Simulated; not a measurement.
## Geometry relaxation of GeH₃F

- system: GeH₃F
- method: RKS PBE0-D4/def2-TZVP

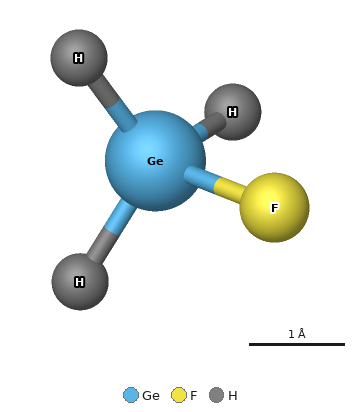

*The starting structure (ball-and-stick view, seen at a tilt). Sticks mark near contacts.*

Bond lengths as drawn: F–Ge 1.78 Å and Ge–H 1.53 Å.

### Summary

```csv
quantity,value
outcome,converged
total energy,−59276.0713 eV
mean-field energy,−59276.0312 eV
dispersion energy,−0.0401 eV
SCF solution under orbital rotations,stable
largest force (length of the vector) at the end,under 0.001 eV/Å
dipole moment,2.12 D
hardware,"8 threads of Arm Neoverse V1, 23 GiB of memory available, shared host"
wall time,2.3 s (CPU time 14 s)
peak memory,0.51 GiB
```

### Input file
```yaml
crystal:
  periodic: [false, false, false]
  atoms:
    - {symbol: Ge, position_ang: [0.186117, -0.938887, 1.177591]}
    - {symbol: F, position_ang: [0.379596, -0.336816, -0.488062]}
    - {symbol: H, position_ang: [-1.309953, -1.208143, 1.328726]}
    - {symbol: H, position_ang: [0.708516, 0.187103, 2.067957]}
    - {symbol: H, position_ang: [1.051082, -2.198085, 1.191839]}
basis:
  gaussian: {orbitals: def2-TZVP}
hamiltonian: {xc: pbe0, dispersion: d4}
relax: {f_tol: 0.005, max_steps: 200}
```

Command:
```bash
dft run in.yaml --threads 8 --pin off --events-out ev --progress --plain --max-ram 19148MiB
```

### Log
```
Functional definition: PBE0
  name "PBE0"
  cite "Adamo & Barone, J. Chem. Phys. 110, 6158 (1999) doi:10.1063/1.478522"
  cite "Perdew, Burke & Ernzerhof, Phys. Rev. Lett. 77, 3865 (1996) doi:10.1103/PhysRevLett.77.3865"
  parent pbe
  parameter a = 0.25
  parameter kappa = 0.804
  parameter beta = 0.06672455060314922
  exchange = (1 - a)*pbe_x(kappa = kappa, mu = beta*pi^2/3) + a*exact_x
  correlation = pbe_c(beta = beta)
689 factors; their error is unknown
mean field evaluation 1: about -59273.9052 eV, gradient 3.7e1 eV
mean field evaluation 2: about -59269.5004 eV, gradient 6.8e1 eV
mean field evaluation 4: about -59275.7181 eV, gradient 2.0e0 eV
mean field evaluation 8: about -59275.7211 eV, gradient 1.7e-2 eV
mean field -59276.00321336 eV, -2178.3529393728 hartree, gradient 7.4e-5 eV, S^2 0.000000; 0 other end points of the search recorded, 0 dependent functions left out
the calculation of the forces begins
reference -59276.00323673 eV, -2178.3529402318 hartree; 22, 22 occupied and 75, 75 virtual orbitals, 689 factors
relax step   1: F+E_penalty+E_count = -59276.04320149 eV  Δ(F+E_penalty+E_count) = +0.000e0 eV  max|allowed force component| = 1.170e0 eV/Å  Δτ_max = 0.0000 Å  (23 SCF iters, accepted)
these checks for a lower state are left out or cut short: starts, cluster_reference, orbital_swaps, neighbouring_geometries, increment
689 factors; their error is unknown
mean field evaluation 16: about -59275.7377 eV, gradient 2.2e0 eV
mean field -59276.02506847 eV, -2178.3537425333 hartree, gradient 2.2e-5 eV, S^2 0.000000; 0 other end points of the search recorded, 0 dependent functions left out
the calculation of the forces begins
reference -59276.02509192 eV, -2178.3537433950 hartree; 22, 22 occupied and 75, 75 virtual orbitals, 689 factors
relax step   2: F+E_penalty+E_count = -59276.06512814 eV  Δ(F+E_penalty+E_count) = -2.193e-2 eV  max|allowed force component| = 5.068e-1 eV/Å  Δτ_max = 0.0334 Å  (26 SCF iters, accepted)
these checks for a lower state are left out or cut short: starts, cluster_reference, orbital_swaps, neighbouring_geometries, increment
689 factors; their error is unknown
mean field -59276.02798214 eV, -2178.3538496087 hartree, gradient 2.2e-5 eV, S^2 0.000000; 0 other end points of the search recorded, 0 dependent functions left out
the calculation of the forces begins
reference -59276.02800551 eV, -2178.3538504677 hartree; 22, 22 occupied and 75, 75 virtual orbitals, 689 factors
relax step   3: F+E_penalty+E_count = -59276.06812926 eV  Δ(F+E_penalty+E_count) = -3.001e-3 eV  max|allowed force component| = 3.541e-1 eV/Å  Δτ_max = 0.0320 Å  (26 SCF iters, accepted)
these checks for a lower state are left out or cut short: starts, cluster_reference, orbital_swaps, neighbouring_geometries, increment
689 factors; their error is unknown
mean field evaluation 32: about -59276.0311 eV, gradient 1.3e-1 eV
mean field -59276.03111991 eV, -2178.3539649199 hartree, gradient 2.0e-5 eV, S^2 0.000000; 0 other end points of the search recorded, 0 dependent functions left out
the calculation of the forces begins
reference -59276.03114332 eV, -2178.3539657801 hartree; 22, 22 occupied and 75, 75 virtual orbitals, 689 factors
relax step   4: F+E_penalty+E_count = -59276.07123985 eV  Δ(F+E_penalty+E_count) = -3.111e-3 eV  max|allowed force component| = 6.097e-3 eV/Å  Δτ_max = 0.0172 Å  (27 SCF iters, accepted)
these checks for a lower state are left out or cut short: starts, cluster_reference, orbital_swaps, neighbouring_geometries, increment
689 factors; their error is unknown
mean field -59276.03112854 eV, -2178.3539652368 hartree, gradient 3.4e-5 eV, S^2 0.000000; 0 other end points of the search recorded, 0 dependent functions left out
the calculation of the forces begins
reference -59276.03115195 eV, -2178.3539660971 hartree; 22, 22 occupied and 75, 75 virtual orbitals, 689 factors
relax step   5: F+E_penalty+E_count = -59276.07124832 eV  Δ(F+E_penalty+E_count) = -8.469e-6 eV  max|allowed force component| = 1.420e-4 eV/Å  Δτ_max = 0.0009 Å  (17 SCF iters, accepted)
```

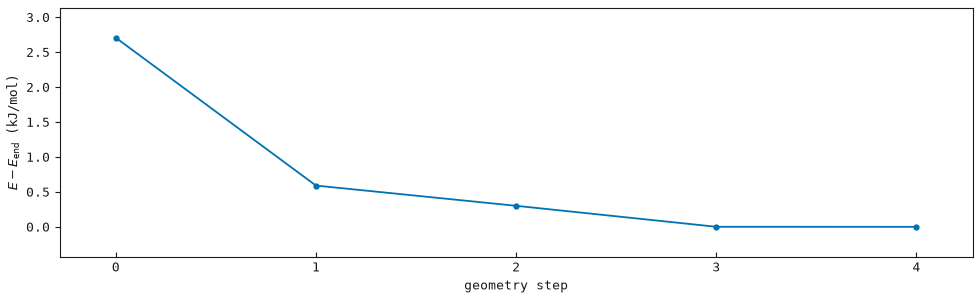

*Progress of the relaxation, step by step (the first geometry is step 0 here and step 1 in the log).*

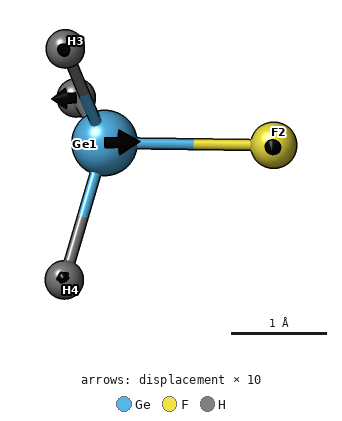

*The starting structure with the displacements as black arrows, magnified 10 times (ball-and-stick view, seen at a tilt). The two geometries are laid on each other by the best rigid fit.*

After 4 geometry steps the energy has fallen by 2.71 kJ/mol. The largest force component goes from 1.2 to 0.00014 eV/Å. Ge1 moves most after the best rigid fit: 0.039 Å. By element the largest moves are Ge 0.039 Å, H 0.027 Å, F 0.016 Å. Among the contacts that change: Ge1–F2 1.782 → 1.742 Å, Ge1–H3 1.528 → 1.533 Å. Among the angles that change: F2–Ge1–H5 103.0° → 106.2°. (Atoms are counted from 1 in the order of the input.)

```
689 factors; their error is unknown
mean field -59276.03112854 eV, -2178.3539652368 hartree, gradient 3.4e-5 eV, S^2 0.000000; 1 other end points of the search recorded, 0 dependent functions left out
the calculation of the forces begins
reference -59276.03115195 eV, -2178.3539660971 hartree; 22, 22 occupied and 75, 75 virtual orbitals, 689 factors
Total energy: -59276.07127173 eV, -2178.3554404718 hartree
Atom 0 at     0.193878    -0.930586     1.140411 Å, force     0.000046    -0.000142     0.000123 eV/Å
Atom 1 at     0.369781    -0.324933    -0.483346 Å, force    -0.000026     0.000055    -0.000029 eV/Å
Atom 2 at    -1.300822    -1.211999     1.333784 Å, force    -0.000000     0.000089    -0.000025 eV/Å
Atom 3 at     0.707351     0.176057     2.069068 Å, force    -0.000063     0.000047    -0.000047 eV/Å
Atom 4 at     1.045171    -2.203368     1.218134 Å, force     0.000043    -0.000049    -0.000022 eV/Å
Dipole moment:    -0.044666    -0.153752     0.412241 e Å
```

### Trajectory as extended XYZ (Å, eV, eV/Å), 5 frames, from step=1 to step=5
```
5
Properties=species:S:1:pos:R:3:forces:R:3 step=1 energy=-59276.04320
Ge    0.1861   -0.9389    1.1776    0.1846   0.3501  -1.1701
F     0.3796   -0.3368   -0.4881   -0.1333  -0.2448   0.8282
H    -1.3100   -1.2081    1.3287   -0.0541  -0.0304   0.0871
H     0.7085    0.1871    2.0680    0.0001   0.0069   0.1064
H     1.0511   -2.1981    1.1918    0.0027  -0.0818   0.1484
5
Properties=species:S:1:pos:R:3:forces:R:3 step=2 energy=-59276.06513
Ge    0.1952   -0.9353    1.1456    0.0377   0.2091  -0.4967
F     0.3686   -0.3163   -0.4962   -0.0414  -0.2091   0.5068
H    -1.2993   -1.2105    1.3357   -0.0201  -0.0162  -0.0033
H     0.7048    0.1748    2.0694    0.0202   0.0119   0.0118
H     1.0461   -2.2075    1.2235    0.0036   0.0043  -0.0187
5
Properties=species:S:1:pos:R:3:forces:R:3 step=3 energy=-59276.06813
Ge    0.1934   -0.9322    1.1449   -0.0231  -0.0805   0.2151
F     0.3681   -0.3308   -0.4676    0.0383   0.1322  -0.3541
H    -1.3016   -1.2097    1.3268   -0.0268  -0.0188   0.0433
H     0.7088    0.1799    2.0629    0.0029   0.0017   0.0542
H     1.0468   -2.2020    1.2111    0.0087  -0.0345   0.0414
5
Properties=species:S:1:pos:R:3:forces:R:3 step=4 energy=-59276.07124
Ge    0.1935   -0.9300    1.1403    0.0042  -0.0061  -0.0001
F     0.3700   -0.3251   -0.4837   -0.0019   0.0017   0.0022
H    -1.3010   -1.2129    1.3337    0.0000   0.0045  -0.0003
H     0.7081    0.1759    2.0694   -0.0037   0.0019  -0.0017
H     1.0447   -2.2027    1.2183    0.0015  -0.0020  -0.0002
5
Properties=species:S:1:pos:R:3:forces:R:3 step=5 energy=-59276.07125
Ge    0.1939   -0.9306    1.1404    0.0000  -0.0001   0.0001
F     0.3698   -0.3249   -0.4833    0.0000   0.0001   0.0000
H    -1.3008   -1.2120    1.3338    0.0000   0.0001   0.0000
H     0.7074    0.1761    2.0691   -0.0001   0.0000   0.0000
H     1.0452   -2.2034    1.2181    0.0000   0.0000   0.0000
```
